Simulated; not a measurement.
# The self-interstitial Na_i (8-fold void) in NaI (Fm-3m) at charge +1, part 2 of 2

One charge state (+1) of a self-interstitial in NaI (Fm-3m), run in a cell of 54 host atoms with 1 Na put in.

Plane-wave PAW DFT, PBEsol; relaxation and single points of a defect supercell at fixed charge in a uniform background.

So far: Set-up; Relaxation, PBEsol.

### 3. Single point on the relaxed structure

Level of this step: plane-wave PAW DFT, PBEsol; single point of a charged defect supercell on the structure relaxed with PBEsol; PAW set soft_1.

Defect states can disperse in a cell of this size, so the energy is taken again at a 2×2×2 shifted mesh, on the relaxed structure. This run also reports how far each state near the gap is spread.

The sampling is now a 2×2×2 shifted mesh.

qp1.point/input.yaml

```yaml
crystal:
  checkpoint: "../qp1.relax.run"
  host: checkpoint
total_charge: 1
basis:
  ecutwfc: 420
  xc_grid: 2
hamiltonian:
  xc: pbesol
  pseudopotentials: { kind: paw, paw: { folder: soft_1 }, xc_functional: pbe }
kpoints:
  mp_grid: { grid: [2, 2, 2], shift: [0.5, 0.5, 0.5] }
scf:
  occupations: { method: fermi_dirac, width: 0.01 }
  max_iter: 100
output:
  forces: true
  eigenvalues: true
  charged_corrections:
    epsilon: 3.48
    static_epsilon: 7.34
    defect_position: [0.75, 0.083333, 0.75]
  eigenstates: { localisation: true }
  populations: true
  band_densities: [{ bands: [v1, v1] }, { bands: [c1, c1] }]
  write_density: true
  write_potential: true
  volumetric_format: npy
  elf: true
checkpoint:
  read: "../qp1.relax.run"
  write: "../qp1.point.run"
  compress: false
  write_wavefunctions: false
  write_every: 100000
```

Launch:

```bash
> dft run input.yaml --threads 4 --pin off --max-ram 15073MiB --backend cpu --events-out ev --progress --plain --runs-dir out
```

Numbers of over 12 decimals in the logs are rounded to 6 here.

Output:

```text
[...]
crystal.checkpoint: the structure is that of <dir>, a `relax` run, at its step 5: its result, under pbesol at a charge of 1 e; 55 atoms read, 0 with a starting moment; crystal.structure_sha256 for this input is
[...]
Crystal: 55 atoms, lattice volume = 1771.634 Å³
Basis set: ecut = 420 eV, 34621 PW (Γ), exchange–correlation on 192×192×192 points (8 copies of the dense FFT grid, shifted against one another)
Bands: 426, of which v1, the nominal top of the filled ones, is band 355 counted from 1 (354 counted from 0)
Symmetry: 1 space group operations
[...]
k-points: 4 of 8 (time reversal used)
[...]
SCF iter   6: F=-242072.350230 eV  HF=-242072.350230 eV  |F-HF|=1.34e-9  |Δ(HF+E_count)|=   1.16e-7  Δρ=9.77e-7  dr2=2.59e-8  ethr=1.41e-11  ⟨swp⟩=20.8  Hψ=14418  notcnv=0
SCF 1 converged in 6 iterations: F = -242072.350230 eV  dr2 = 2.59e-8
[...]
SCF converged after 6 iterations
Free energy (F): -242072.350230 eV
[...]
Internal energy: -242072.350230 eV  (E = F + TS)
E sigma→0 (E₀):  -242072.350230 eV
Fermi energy:    5.254415 eV
[...]
--- Forces (eV/Å), atoms counted from 1 ---
  atom   1  Na    -0.00009121    -0.00099684     0.00043317
  atom   2  I      0.00157379    -0.00062472    -0.00056968
  [... 2 atoms left out ...]
  atom   5  Na    -0.00954218     0.00757266     0.00619035
  [... 18 atoms left out ...]
  atom  24  I      0.00680436    -0.00015965     0.00034592
  [... 12 atoms left out ...]
  atom  37  Na     0.00953034     0.00852438    -0.01047943
  [... 2 atoms left out ...]
  atom  40  I     -0.00084058    -0.00001043     0.00599632
  atom  41  Na    -0.01071348    -0.00964188    -0.00925314
  atom  42  I     -0.00394554    -0.00691317    -0.00537213
  [... 4 atoms left out ...]
  atom  47  Na     0.00817501    -0.01020646     0.00932500
  [... 4 atoms left out ...]
  atom  52  I     -0.00435488    -0.00031633     0.00010248
  [... 1 atom left out ...]
  atom  54  I      0.00013484     0.00469183     0.00256405
  atom  55  Na     0.00337002     0.00220700     0.00113756
  max |Σ_I F_I| component: 9.34e-7 eV/Å
--- Charged-cell corrections in eV (Makov–Payne, q = +1.000 e, ε = 3.480 of the electrons, 7.340 with the ions) ---
[...]
E_corr1          = +0.493845  (monopole, q²α_M/2εL)
  F Makov-Payne    = n/a  (the rows are of the electrons' constant alone; dft place-levels tells what screens the charge)
[...]
--- Band table (eV) ---
[...]
[... further k-points left out ...]
--- Löwdin populations: 55 sites ---
  site symbol       q [e]
     0     Na      8.3857
     1      I     17.5622
  [... 2 atoms left out ...]
     4     Na      8.3787
  [... 18 atoms left out ...]
    23      I     17.5454
  [... 12 atoms left out ...]
    36     Na      8.3788
  [... 2 atoms left out ...]
    39      I     17.5455
    40     Na      8.3790
    41      I     17.5453
  [... 4 atoms left out ...]
    46     Na      8.3788
  [... 4 atoms left out ...]
    51      I     17.5570
  [... 1 atom left out ...]
    53      I     17.5455
    54     Na      8.4163
  spilling = 0.001652 (of n_electrons = 710.000000)
--- Band densities, each state counted as filled ---
  window                                       electrons  max residual (eV)  cut levels
  bands: [v1, v1]                               2.000000             3.4e-9           1
  bands: [c1, c1]                               2.000000             2.8e-4           0
```

The job ended after 3.7 min (4 threads of Arm Neoverse V2, shared host; peak memory 11 GiB; 15 min of CPU time).

Reading the cycles: dr2 is the Hartree energy of the density residual (eV), the measure of convergence; HF is the Harris–Foulkes estimate of the energy, which meets the free energy F at convergence.

Under PBEsol at a 2×2×2 shifted mesh the largest force component on this structure is 0.01 eV/Å.

States next to the filling edge at the first k-point, on the run's own zero (eigenstates.tsv). The participation number counts the atoms that a state is spread over, of 55; bands count from 0.

```
spin  band  energy (eV)  occupation  participation  largest share on  share
both   349        3.133        2.00           18.4               I34   0.13
both   350        3.136        2.00           24.0                I2   0.06
both   351        3.202        2.00           26.4                I2   0.07
both   352        3.202        2.00           26.4               I44   0.09
both   353        3.333        2.00           28.5                I6   0.06
both   354        3.334        2.00           28.5               I38   0.06
both   355        7.168        0.00           50.4              Na55   0.03
both   356        8.081        0.00           16.3              Na41   0.19
both   357        8.111        0.00           16.6               Na5   0.19
both   358        8.113        0.00           18.2              Na37   0.14
both   359        8.124        0.00           34.0              Na37   0.07
```

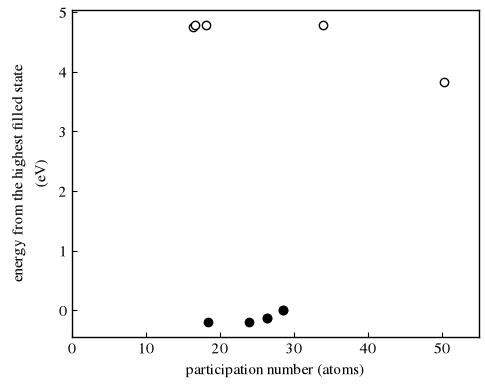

States next to the filling edge at the first k-point: energy against spread. Filled marks are occupied, open marks empty.

Under PBEsol at the first k-point of a 2×2×2 shifted mesh, the highest filled state is spread over 29 of 55 atoms, and the lowest empty one, 3.83 eV above it, is spread over 50 of 55 atoms.

Löwdin populations of the atoms near the centre, and their excess over far atoms of the same element, which can also hold differences between inequivalent host sites (the log counts sites from 0):

```
atom  distance from the centre (Å)  electrons  excess
Na55                          0.01      8.416   0.031
 I24                          2.87     17.545  -0.015
 I40                          2.87     17.545  -0.015
 I54                          2.87     17.545  -0.015
 I42                          2.88     17.545  -0.015
Na41                          3.18      8.379  -0.006
Na47                          3.18      8.379  -0.007
Na37                          3.18      8.379  -0.007
```

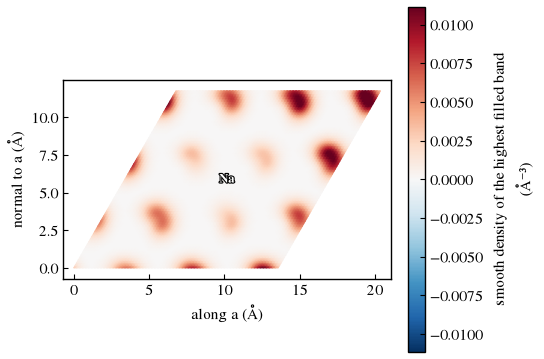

Smooth density of the highest filled band in the ac plane at fractional y = 0.083, through the centre, with atoms of Na within 0.45 Å of it.

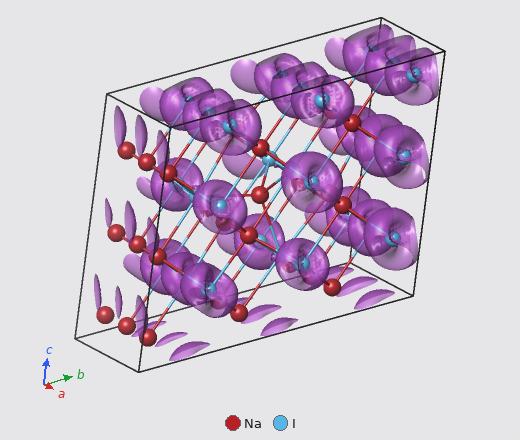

Surfaces of smooth density of the highest filled band = ±0.0045 Å⁻³, which hold about 50 % of the integral of its size. The two colours are the two signs. Bonds to atoms that aren't drawn are left out.

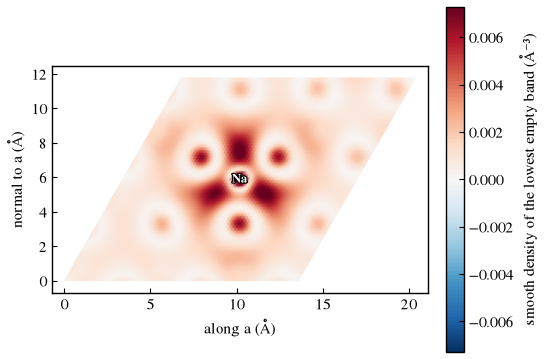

Smooth density of the lowest empty band in the ac plane at fractional y = 0.083, through the centre, with atoms of Na within 0.45 Å of it.

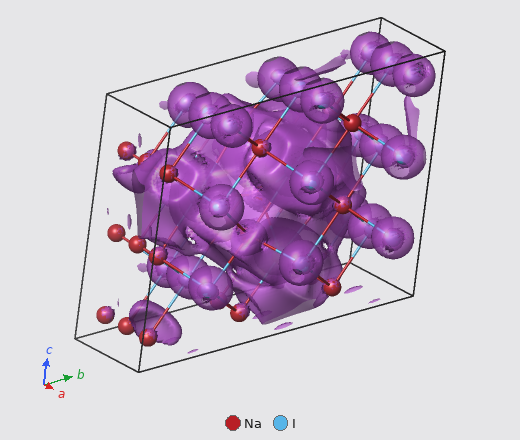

Surfaces of smooth density of the lowest empty band = ±0.0015 Å⁻³, which hold about 50 % of the integral of its size. The two colours are the two signs. Bonds to atoms that aren't drawn are left out.

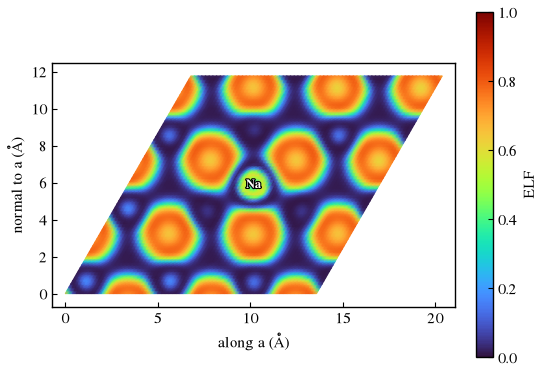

ELF in the ac plane at fractional y = 0.083, through the centre, with atoms of Na within 0.45 Å of it. It is the smooth field of the valence electrons, not physical close to the nuclei.

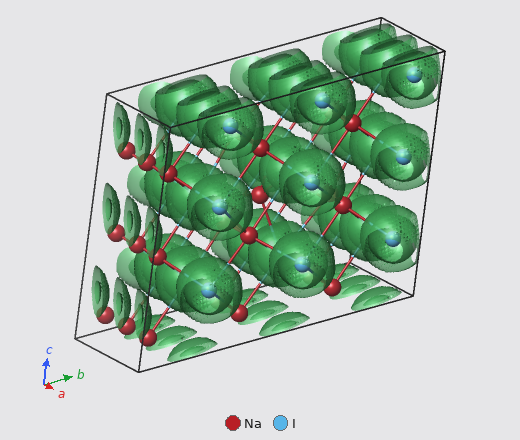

Surface of ELF = 0.73. Bonds to atoms that aren't drawn are left out.

From the caveats of place-levels on the PBEsol run of this state at a 2×2×2 shifted mesh, each cut to its opening words:

- charge +1: it parts from the run at its places by a charge that spreads by about 3.2 Å along one vector (1.9 Å or more is wide), by its potential at epsilon 3.48, taken [...]
- charge +1: its displacements don't fall off away from the defect: farther atoms stand 0.036 Å off the host's places

### 4. Results

```
charge                                                                 : +1
total moment                                                           : none, the run has no spin polarisation
energy gained in the first finished relaxation of this state as set up : 0.92 eV, from the start as set up
largest displacement from the places given at the start                : 0.42 Å
neighbours of Na55                                                     : I 2.87, I 2.87, I 2.87, I 2.87, Na 3.18, Na 3.18, Na 3.18, Na 3.18 Å
highest filled state at the first k-point                              : spread over 29 of 55 atoms
lowest empty state at the first k-point                                : 3.83 eV above it, spread over 50 of 55 atoms
```

**Reading.** At charge +1 the cell relaxes by 0.92 eV from its start (a figure that depends in part on that start) in its first finished relaxation; after the last one (PBEsol) atoms stand up to 0.42 Å from the places given at the start; at the first k-point the highest filled state is spread over 29 of 55 atoms and the lowest empty one lies 3.83 eV above it. place-levels (PBEsol) holds charge +1 at 0 μB, and puts (+1/0) at 3.62 eV (with band filling) (no change of the lowest state) above the valence top, with a gap of 3.59 eV. The energy fell by 0.918 eV from the randomly displaced start; against the sites as typed, Na5 ends farthest off, by 0.42 Å. Against a neutral run at the same places, place-levels reads the difference in charge as wide (3.24 Å where it is widest against the cell, wide from 1.92 Å); the carrier so read can be that of either run. What this leaves open: PBEsol makes the gap too small and tends to spread out bound carriers; spin–orbit coupling, which can matter with heavy atoms, is left out.

[Logs are printed without paths, hosts, clocks, repeated set-up lines and the standing remarks that a program may print on its own settings, such as how far it seeks lower states.]

[Hosts, paths, dates, database ids (printed as entryN), source tags and the programs' standing remarks are cut or masked in the printed files.]

[A defect's name tells the site on which it was built; relaxed atoms can leave that site.]

[For some hosts the program warned that the k-mesh of the response run may be too coarse for force constants and the static dielectric constant; such warnings are not shown here.]
